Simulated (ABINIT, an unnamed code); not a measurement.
## Al2O3 (R-3): G0W0 with ABINIT, start to end

Aim: the G0W0 gap of Al2O3 (R-3) on LDA, step by step.

Method: LDA and many-body steps on it, plane waves, in ABINIT 10.8.3.

**1. The starting structure**

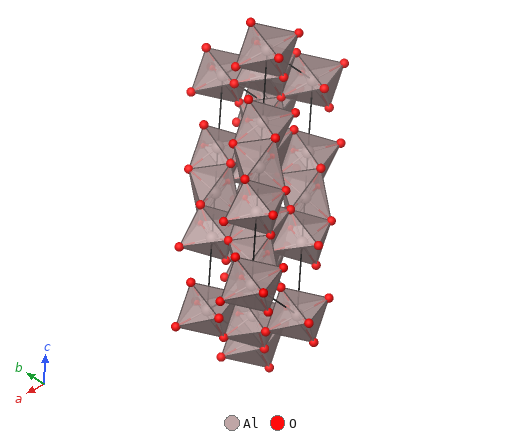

The cell as given, from a free direction (aluminium light grey, oxygen red). This picture shows the conventional cell, with its axes. Some periodic images of atoms are drawn too.

The cell and positions are those that the Materials Project relaxed with its own functionals (PBE, PBE+U or r2SCAN), kept fixed. This is not the form that Al2O3 usually takes at ambient conditions.

**2. Ground state**

This step: ABINIT 10.8.3; DFT, LDA, plane waves, norm-conserving pseudopotentials.

The ground-state density comes first.

run.abi

```
acell 3*1.0 Angstrom
rprim 
  2.398800013908 1.384947833785 4.462708699993
  -2.398800013908 1.384947833785 4.462708699993
  0.000000000000 -2.769895667501 4.462708700014
ntypat 2
znucl 13 8
natom 10
typat 1 1 1 1 2 2 2 2 2 2
xred 
  0.000000000000 0.000000000000 0.000000000000
  0.500000000000 0.500000000000 0.500000000000
  0.693198150000 0.693198150000 0.693198150000
  0.306801850000 0.306801850000 0.306801850000
  0.396037710000 0.107972520000 0.720361470000
  0.892027480000 0.279638530000 0.603962290000
  0.279638530000 0.603962290000 0.892027480000
  0.720361470000 0.396037710000 0.107972520000
  0.107972520000 0.720361470000 0.396037710000
  0.603962290000 0.892027480000 0.279638530000
pp_dirpath "pseudos"
pseudos "Al.upf, O.upf"
ecut 36
ngkpt 6 6 6
nshiftk 1
shiftk 0 0 0
kptopt 1
chksymbreak 0
nband 33
occopt 1
tolvrs 1e-10
nstep 60
prtwf 0
optforces 0
optstress 0
indata_prefix "in"
outdata_prefix "out"
tmpdata_prefix "tmp"
```

Started as:

```console
OMP_NUM_THREADS=1 mpirun -n 4 abinit run.abi > log
```

Numbers of over 12 decimals in the logs are rounded to 6 here.

What it wrote:

```text
.Version 10.8.3 of ABINIT. v10.8.2 released Aug 2026.

 Symmetries : space group R-3 (#148); Bravais hR (rhombohedral)
================================================================================
 Values of the parameters that define the memory need of the present run
     intxc =       0    ionmov =       0      iscf =       7    lmnmax =       6
     lnmax =       6     mgfft =      54  mpssoang =       3    mqgrid =    3001
     natom =      10  nloc_mem =       1    nspden =       1   nspinor =       1
    nsppol =       1      nsym =       6    n1xccc =    2501    ntypat =       2
    occopt =       1   xclevel =       1
-    mband =          33        mffmem =           1         mkmem =          10
       mpw =        6215          nfft =      157464          nkpt =          40
================================================================================
  Rough estimation (10% accuracy) of disk space for files :
================================================================================

--------------------------------------------------------------------------------
------------- Echo of variables that govern the present computation ------------
--------------------------------------------------------------------------------
 -outvars: echo values of preprocessed input variables --------
            acell      1.8897261259E+00  1.8897261259E+00  1.8897261259E+00 Bohr

      chksymbreak           0
             ecut      3.60000000E+01 Hartree
-          fftalg         312

              ixc       -1012
              kpt      0.00000000E+00  0.00000000E+00  0.00000000E+00
                       1.66666667E-01  0.00000000E+00  0.00000000E+00
                       3.33333333E-01  0.00000000E+00  0.00000000E+00
                       5.00000000E-01  0.00000000E+00  0.00000000E+00
                       1.66666667E-01  1.66666667E-01  0.00000000E+00
                       3.33333333E-01  1.66666667E-01  0.00000000E+00
                       5.00000000E-01  1.66666667E-01  0.00000000E+00
                      -3.33333333E-01  1.66666667E-01  0.00000000E+00
                      -1.66666667E-01  1.66666667E-01  0.00000000E+00
   [... 29 further rows ...]
                      -3.33333333E-01  5.00000000E-01  3.33333333E-01
                       5.00000000E-01  5.00000000E-01  5.00000000E-01
         kptrlatt        6    0    0      0    6    0      0    0    6
          kptrlen      5.43969007E+01
P           mkmem          10
            natom          10
            nband          33
            ngfft          54      54      54
             nkpt          40
            nstep          60
             nsym           6
           ntypat           2
              occ      2.000000  2.000000  2.000000  2.000000  2.000000  2.000000
                       2.000000  2.000000  2.000000  2.000000  2.000000  2.000000
                       2.000000  2.000000  2.000000  2.000000  2.000000  2.000000
                       2.000000  2.000000  2.000000  2.000000  2.000000  2.000000
                       0.000000  0.000000  0.000000  0.000000  0.000000  0.000000
[...]
optforces           0
        optstress           0
            prtwf           0
            rprim      2.3988000139E+00  1.3849478338E+00  4.4627087000E+00
[...]
spgroup         148

           tolvrs      1.00000000E-10

             xred      0.0000000000E+00  0.0000000000E+00  0.0000000000E+00
[...]
znucl       13.00000    8.00000

================================================================================

 chkinp: Checking input parameters for consistency.

================================================================================
== DATASET  1 ==================================================================
-   mpi_nproc: 4, omp_nthreads: 1 (-1 if OMP is not activated)

--- !DatasetInfo
iteration_state: {dtset: 1, }
dimensions: {natom: 10, nkpt: 40, mband: 33, nsppol: 1, nspinor: 1, nspden: 1, mpw: 6215, }
cutoff_energies: {ecut:  36.0, pawecutdg:  -1.0, }
electrons: {nelect:   4.80000000E+01, charge:   0.00000000E+00, occopt:   1.00000000E+00, tsmear:   1.00000000E-02, }

 Real(R)+Recip(G) space primitive vectors, cartesian coordinates (Bohr,Bohr^-1):
 R(1)=  4.5330751  2.6171721  8.4332972  G(1)=  0.1103004  0.0636820  0.0395259
 R(2)= -4.5330751  2.6171721  8.4332972  G(2)= -0.1103004  0.0636820  0.0395259
 R(3)=  0.0000000 -5.2343442  8.4332972  G(3)=  0.0000000 -0.1273639  0.0395259
 Unit cell volume ucvol=  6.0030761E+02 bohr^3
 Angles (23,13,12)=  5.43490362E+01  5.43490362E+01  5.43490362E+01 degrees

 getcut: wavevector=  0.0000  0.0000  0.0000  ngfft=  54  54  54
         ecut(hartree)=     36.000   => boxcut(ratio)=   2.01448

--- Pseudopotential description ------------------------------------------------
- Al Generated using ONCVPSP code by D. R. Hamann
- 13.00000   3.00000  180309                  znucl, zion, pspdat
12 -1012 2 -1 1854                            pspcod,pspxc,lmax,lloc,mmax
     nproj     2     2     2
  pspatm : epsatm=    0.57439143
         --- l  ekb(1:nproj) -->
[...]
pspatm: atomic psp has been read  and splines computed

- O Generated using ONCVPSP code by D. R. Hamann
-  8.00000   6.00000  201201                  znucl, zion, pspdat
12 -1012 2 -1 926                             pspcod,pspxc,lmax,lloc,mmax
     nproj     2     2     1
  pspatm : epsatm=    6.27558587
         --- l  ekb(1:nproj) -->
[...]
2   -1.033686
 pspatm: atomic psp has been read  and splines computed

   1.91765189E+03                                ecore*ucvol(ha*bohr**3)
--------------------------------------------------------------------------------

_setup2: Arith. and geom. avg. npw (full set) are    6193.523    6193.514

================================================================================

--- !BeginCycle
iteration_state: {dtset: 1, }
solver: {iscf: 7, nstep: 60, nline: 4, wfoptalg: 0, }
tolerances: {tolvrs: 1.00E-10, }

     iter   Etot(hartree)      deltaE(h)  residm     vres2
 ETOT  1  -108.59888451476    -1.086E+02 1.315E-01 1.624E+03
 ETOT  2  -108.73282129672    -1.339E-01 1.529E-02 1.300E+03
 ETOT  3  -109.16775474876    -4.349E-01 1.332E-02 1.186E+01
 ETOT  4  -109.17126167983    -3.507E-03 4.907E-03 2.103E-01
 ETOT  5  -109.17128212038    -2.044E-05 2.053E-03 1.187E-02
 ETOT  6  -109.17128386858    -1.748E-06 1.350E-03 3.511E-04
 ETOT  7  -109.17128390108    -3.250E-08 1.019E-03 2.627E-06
 ETOT  8  -109.17128390136    -2.874E-10 8.270E-04 3.887E-08
 ETOT  9  -109.17128390137    -5.087E-12 6.055E-04 9.398E-10
 ETOT 10  -109.17128390137    -2.117E-12 4.618E-04 1.926E-11

 At SCF step   10       vres2   =  1.93E-11 < tolvrs=  1.00E-10 =>converged.

--- !ResultsGS
iteration_state: {dtset: 1, }
comment   : Summary of ground state results
lattice_vectors:
- [  4.5330751,   2.6171721,   8.4332972, ]
- [ -4.5330751,   2.6171721,   8.4332972, ]
- [  0.0000000,  -5.2343442,   8.4332972, ]
lattice_lengths: [   9.92567,    9.92567,    9.92567, ]
lattice_angles: [ 54.349,  54.349,  54.349, ] # degrees, (23, 13, 12)
lattice_volume:   6.0030761E+02
convergence: {deltae: -2.117E-12, res2:  1.926E-11, residm:  4.618E-04, diffor:  0.000E+00, }
etotal    :  -1.09171284E+02
entropy   :   0.00000000E+00
fermie    :   1.75346571E-01
cartesian_stress_tensor: null
pressure_GPa: null
xred      :
- [  0.0000E+00,   0.0000E+00,   0.0000E+00, Al]
- [  5.0000E-01,   5.0000E-01,   5.0000E-01, Al]
- [  6.9320E-01,   6.9320E-01,   6.9320E-01, Al]
- [  3.0680E-01,   3.0680E-01,   3.0680E-01, Al]
- [  3.9604E-01,   1.0797E-01,   7.2036E-01,  O]
- [  8.9203E-01,   2.7964E-01,   6.0396E-01,  O]
- [  2.7964E-01,   6.0396E-01,   8.9203E-01,  O]
- [  7.2036E-01,   3.9604E-01,   1.0797E-01,  O]
- [  1.0797E-01,   7.2036E-01,   3.9604E-01,  O]
- [  6.0396E-01,   8.9203E-01,   2.7964E-01,  O]
cartesian_forces: null
force_length_stats: {min: null, max: null, mean: null, }

 Integrated electronic density in atomic spheres:
 ------------------------------------------------
 Atom  Sphere_radius  Integrated_density
[...]
================================================================================

 ----iterations are completed or convergence reached----

 Mean square residual over all n,k,spin=   35.309E-07; max=  46.178E-05
 reduced coordinates (array xred) for   10 atoms
[...]
0.892027480000      0.279638530000      0.603962290000
       0.279638530000      0.603962290000      0.892027480000
       0.720361470000      0.396037710000      0.107972520000
       0.107972520000      0.720361470000      0.396037710000
       0.603962290000      0.892027480000      0.279638530000
 rms dE/dt=  0.0000E+00; max dE/dt=  0.0000E+00; dE/dt below (all hartree)
    1       0.000000000000      0.000000000000      0.000000000000
    2       0.000000000000      0.000000000000      0.000000000000
    3       0.000000000000      0.000000000000      0.000000000000
    4       0.000000000000      0.000000000000      0.000000000000
    5       0.000000000000      0.000000000000      0.000000000000
    6       0.000000000000      0.000000000000      0.000000000000
    7       0.000000000000      0.000000000000      0.000000000000
    8       0.000000000000      0.000000000000      0.000000000000
    9       0.000000000000      0.000000000000      0.000000000000
   10       0.000000000000      0.000000000000      0.000000000000

 cartesian coordinates (angstrom) at end:
[...]
6      1.468999    -0.050216     7.924112
    7     -0.777988    -1.247082     7.924112
    8      0.777988     1.247082     5.464014
    9     -1.468999     0.050216     5.464014
   10     -0.691011     1.297298     7.924112
 length scales=  1.889726125908  1.889726125908  1.889726125908 bohr
              =  1.000000000000  1.000000000000  1.000000000000 angstroms
 prteigrs : about to open file out_EIG
 Fermi (or HOMO) energy (hartree) =   0.17535   Average Vxc (hartree)=  -0.42567
 Eigenvalues (hartree) for nkpt=  40  k points:
 kpt#   1, nband= 33, wtk=  0.00463, kpt=  0.0000  0.0000  0.0000 (reduced coord)
  -0.52069   -0.42925   -0.41595   -0.41595   -0.41542   -0.41542   -0.06985   -0.02861
  -0.01322   -0.01322   -0.00243    0.00976    0.00976    0.06124    0.07138    0.12388
   0.12388    0.13893    0.13893    0.14704    0.14704    0.17363    0.17472    0.17472
   0.39686    0.50148    0.56696    0.59884    0.59971    0.59971    0.62220    0.63792
   0.63797
 prteigrs : prtvol=0 or 1, do not print more k-points.

--- !EnergyTerms
iteration_state     : {dtset: 1, }
comment             : Components of total free energy in Hartree
kinetic             :  7.18734521784135E+01
hartree             :  2.87191602660275E+01
xc                  : -2.99036960069564E+01
Ewald energy        : -8.44268001727451E+01
psp_core            :  3.19444872681603E+00
local_psp           : -8.34933013147134E+01
non_local_psp       : -1.51345475782125E+01
total_energy        : -1.09171283901370E+02
total_energy_eV     : -2.97070197320983E+03
band_energy         : -2.53578939264722E+00

== END DATASET(S) ==============================================================
================================================================================

 -outvars: echo values of variables after computation  --------
           etotal     -1.0917128390E+02
            nband          33
             nkpt          40
          spgroup         148
 [... the other variables as echoed above ...]

 Calculation completed.
```

It took 1.7 min on 4 MPI ranks of Arm Neoverse V1, shared host; peak memory 0.54 GiB; 6.9 min of CPU time.

Numbers from this step:

* total energy: -2970.7020 eV
* gap: 6.028 eV
* k of the valence top: 0.1667, 0.1667, 0.1667
* k of the conduction bottom: 0, 0, 0
* least direct gap: 6.045 eV

The gap is indirect, with the least direct gap 0.017 eV higher.

**3. Empty states on the mesh, 2×2×2 mesh, 184 bands**

The sums over transitions need many empty states on a uniform mesh; this step solves for them.

Edit run.abi of step 2 so:

```diff
@@ -23,3 +23,3 @@
 ecut 36
-ngkpt 6 6 6
+ngkpt 2 2 2
 nshiftk 1
@@ -28,9 +28,10 @@
 chksymbreak 0
-nband 33
-occopt 1
-tolvrs 1e-10
+iscf -2
+irdden 1
+istwfk *1
+nband 184
+nbdbuf 16
+tolwfr 1e-09
 nstep 60
-prtwf 0
-optforces 0
-optstress 0
+prtvol 0
 indata_prefix "in"
```

What it wrote:

```text
.Version 10.8.3 of ABINIT. v10.8.2 released Aug 2026.

 Symmetries : space group R-3 (#148); Bravais hR (rhombohedral)
[... echo of the input left out ...]
== DATASET  1 ==================================================================
-   mpi_nproc: 4, omp_nthreads: 1 (-1 if OMP is not activated)

--- !DatasetInfo
iteration_state: {dtset: 1, }
dimensions: {natom: 10, nkpt: 4, mband: 184, nsppol: 1, nspinor: 1, nspden: 1, mpw: 6226, }
cutoff_energies: {ecut:  36.0, pawecutdg:  -1.0, }
electrons: {nelect:   4.80000000E+01, charge:   0.00000000E+00, occopt:   1.00000000E+00, tsmear:   1.00000000E-02, }

 Real(R)+Recip(G) space primitive vectors, cartesian coordinates (Bohr,Bohr^-1):
 R(1)=  4.5330751  2.6171721  8.4332972  G(1)=  0.1103004  0.0636820  0.0395259
 R(2)= -4.5330751  2.6171721  8.4332972  G(2)= -0.1103004  0.0636820  0.0395259
 R(3)=  0.0000000 -5.2343442  8.4332972  G(3)=  0.0000000 -0.1273639  0.0395259
 Unit cell volume ucvol=  6.0030761E+02 bohr^3
 Angles (23,13,12)=  5.43490362E+01  5.43490362E+01  5.43490362E+01 degrees

 getcut: wavevector=  0.0000  0.0000  0.0000  ngfft=  54  54  54
         ecut(hartree)=     36.000   => boxcut(ratio)=   2.01448

--- Pseudopotential description ------------------------------------------------
- Al Generated using ONCVPSP code by D. R. Hamann
- 13.00000   3.00000  180309                  znucl, zion, pspdat
12 -1012 2 -1 1854                            pspcod,pspxc,lmax,lloc,mmax
     nproj     2     2     2
  pspatm : epsatm=    0.57439143
         --- l  ekb(1:nproj) -->
             0    5.725870    0.726131
             1    6.190420    0.914022
             2   -4.229503   -0.925599
 pspatm: atomic psp has been read  and splines computed

- O Generated using ONCVPSP code by D. R. Hamann
-  8.00000   6.00000  201201                  znucl, zion, pspdat
12 -1012 2 -1 926                             pspcod,pspxc,lmax,lloc,mmax
     nproj     2     2     1
  pspatm : epsatm=    6.27558587
         --- l  ekb(1:nproj) -->
[...]
2   -1.033686
 pspatm: atomic psp has been read  and splines computed

--------------------------------------------------------------------------------

================================================================================
 prteigrs : about to open file out_EIG
 Non-SCF case, kpt    1 (  0.00000  0.00000  0.00000), residuals and eigenvalues=
  1.26E-10  1.72E-10  2.23E-10  2.39E-10  5.33E-10  7.86E-10  2.13E-10  2.14E-10
  2.27E-10  8.91E-10  2.00E-10  1.36E-10  3.99E-10  1.90E-10  6.54E-11  1.55E-10
  2.04E-10  2.34E-10  2.36E-10  9.45E-11  1.43E-10  5.63E-11  2.19E-10  7.02E-10
[...]
-5.2069E-01 -4.2925E-01 -4.1595E-01 -4.1595E-01 -4.1542E-01 -4.1542E-01
 -6.9847E-02 -2.8606E-02 -1.3224E-02 -1.3224E-02 -2.4338E-03  9.7578E-03
  9.7578E-03  6.1241E-02  7.1382E-02  1.2388E-01  1.2388E-01  1.3893E-01
[...]
2.8287E+00  2.8411E+00  2.8765E+00  2.8809E+00  2.8809E+00  2.9157E+00
  2.9157E+00  2.9314E+00  2.9441E+00  2.9442E+00  2.9469E+00  2.9479E+00
  2.9479E+00  2.9653E+00  2.9742E+00  3.0169E+00
 prteigrs : prtvol=0 or 1, do not print more k-points.

--- !ResultsGS
iteration_state: {dtset: 1, }
comment   : Summary of ground state results
lattice_vectors:
- [  4.5330751,   2.6171721,   8.4332972, ]
- [ -4.5330751,   2.6171721,   8.4332972, ]
- [  0.0000000,  -5.2343442,   8.4332972, ]
lattice_lengths: [   9.92567,    9.92567,    9.92567, ]
lattice_angles: [ 54.349,  54.349,  54.349, ] # degrees, (23, 13, 12)
lattice_volume:   6.0030761E+02
convergence: {deltae:  0.000E+00, res2:  0.000E+00, residm:  9.946E-10, diffor:  0.000E+00, }
etotal    :  -1.09171284E+02
entropy   :   0.00000000E+00
fermie    :   1.75346571E-01
cartesian_stress_tensor: null
pressure_GPa: null
xred      :
- [  0.0000E+00,   0.0000E+00,   0.0000E+00, Al]
- [  5.0000E-01,   5.0000E-01,   5.0000E-01, Al]
- [  6.9320E-01,   6.9320E-01,   6.9320E-01, Al]
- [  3.0680E-01,   3.0680E-01,   3.0680E-01, Al]
- [  3.9604E-01,   1.0797E-01,   7.2036E-01,  O]
- [  8.9203E-01,   2.7964E-01,   6.0396E-01,  O]
- [  2.7964E-01,   6.0396E-01,   8.9203E-01,  O]
- [  7.2036E-01,   3.9604E-01,   1.0797E-01,  O]
- [  1.0797E-01,   7.2036E-01,   3.9604E-01,  O]
- [  6.0396E-01,   8.9203E-01,   2.7964E-01,  O]
cartesian_forces: null
force_length_stats: {min: null, max: null, mean: null, }

 Integrated electronic density in atomic spheres:
 ------------------------------------------------
 Atom  Sphere_radius  Integrated_density
[...]
================================================================================

 ----iterations are completed or convergence reached----

 Mean square residual over all n,k,spin=   40.752E-11; max=  99.461E-11
 reduced coordinates (array xred) for   10 atoms
[...]
0.107972520000      0.720361470000      0.396037710000
       0.603962290000      0.892027480000      0.279638530000

 cartesian coordinates (angstrom) at end:
    1      0.000000     0.000000     0.000000
    2      0.000000     3.45e-11     6.694063
[...]
9     -1.468999     0.050216     5.464014
   10     -0.691011     1.297298     7.924112
 length scales=  1.889726125908  1.889726125908  1.889726125908 bohr
              =  1.000000000000  1.000000000000  1.000000000000 angstroms
 prteigrs : about to open file out_EIG
 Eigenvalues (hartree) for nkpt=   4  k points:
 kpt#   1, nband=184, wtk=  0.12500, kpt=  0.0000  0.0000  0.0000 (reduced coord)
[...]
2.82871    2.84113    2.87649    2.88086    2.88086    2.91569    2.91569    2.93140
   2.94415    2.94416    2.94694    2.94794    2.94795    2.96529    2.97415    3.01695
 prteigrs : prtvol=0 or 1, do not print more k-points.

== END DATASET(S) ==============================================================
================================================================================

 -outvars: echo values of variables after computation  --------
            nband         184
             nkpt           4
          spgroup         148
 [... the other variables as echoed above ...]

 Calculation completed.
```

It took 53 s on 4 MPI ranks; peak memory 0.46 GiB; 3.6 min of CPU time.

Numbers from this step:

| Quantity | Value |
| --- | --- |
| gap | 6.045 eV |
| k of the valence top | 0, 0, 0 |
| k of the conduction bottom | 0, 0, 0 |
| least direct gap | 6.045 eV |
| k points computed | 4 |
| lowest point of the top converged band, above the valence top | 70.5782 eV |

On this mesh the gap is 6.045 eV.

(Part 1 of 2 ends here.)

[Paths, hosts, dates, memory and timing lines, banners, echoed tables and standing remarks are left out of the program output.]

[Logs are printed without paths, hosts, clocks, repeated set-up lines and the standing remarks that a program may print on its own settings, such as how far it seeks lower states.]

[Runs of the session that timed out or met a known fault of the program may be left out.]

[Hosts, paths, dates, database ids (printed as entryN), source tags and the programs' standing remarks are cut or masked in the printed files.]

[G0W0 gaps are taken among the corrected bands and points alone; a level outside them can change the order at an edge.]

[Where the unnamed code stands beside ABINIT at settings called matched, ABINIT's density can come from a denser mesh and the files from another edition; pairs whose starting gaps differed by over 0.03 eV were left out, so agreement reads better than it is.]
